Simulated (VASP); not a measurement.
# The band structure of TlBiSe₂, by element

TlBiSe₂, trigonal, space group R3̄m (No. 166), a = 4.282 Å and c = 22.755 Å. Computed with TB-mBJ and spin–orbit coupling in VASP (a plane-wave cutoff of 350 eV and 6 × 6 × 6 k-points). The size of the dots shows how much of each state lies on each element, as shares of the weight projected on atoms.

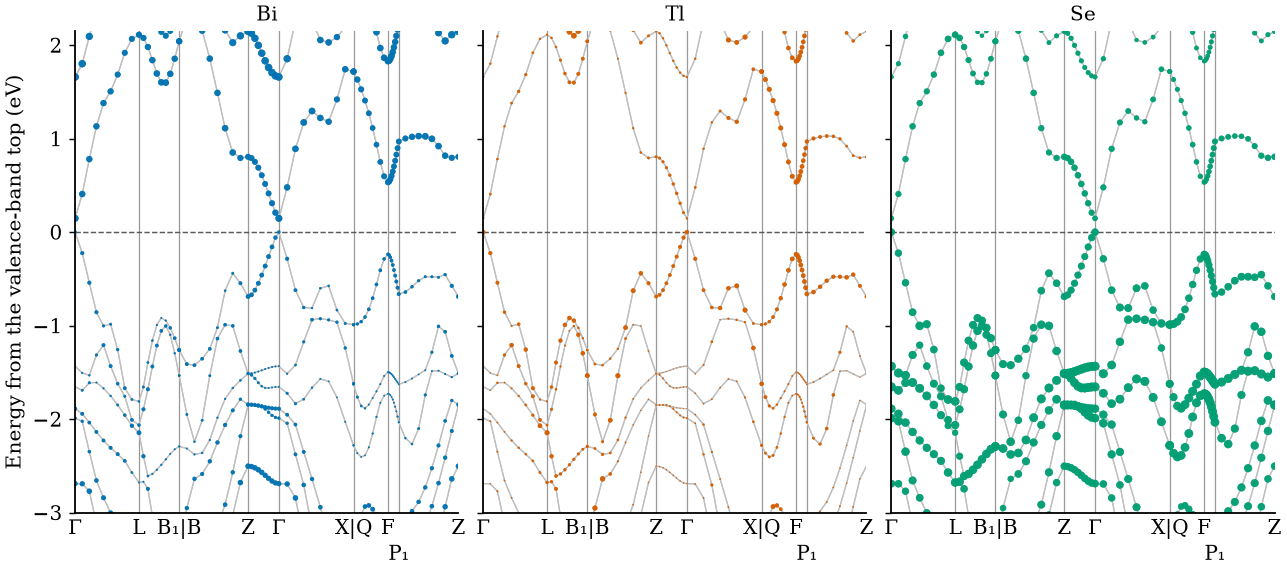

At the valence-band top, at Γ, 64 % of the weight lies on Se, 23 % on Tl and 13 % on Bi. At the conduction-band bottom, at Γ, 58 % of the weight lies on Bi, 36 % on Se and 6 % on Tl. Both band edges lie at Γ on this path. The gap is 0.15 eV and direct on this path, to within 0.01 eV.

Measured cost: 8.2 min on 8 MPI ranks of Intel Xeon Platinum 8259CL at 2.50GHz (Skylake/Cascade Lake), shared host (VASP, SCF and bands, TB-mBJ, spin-orbit, TlBiSe2, 4 atoms, k-mesh 6×6×6, cutoff 350 eV).
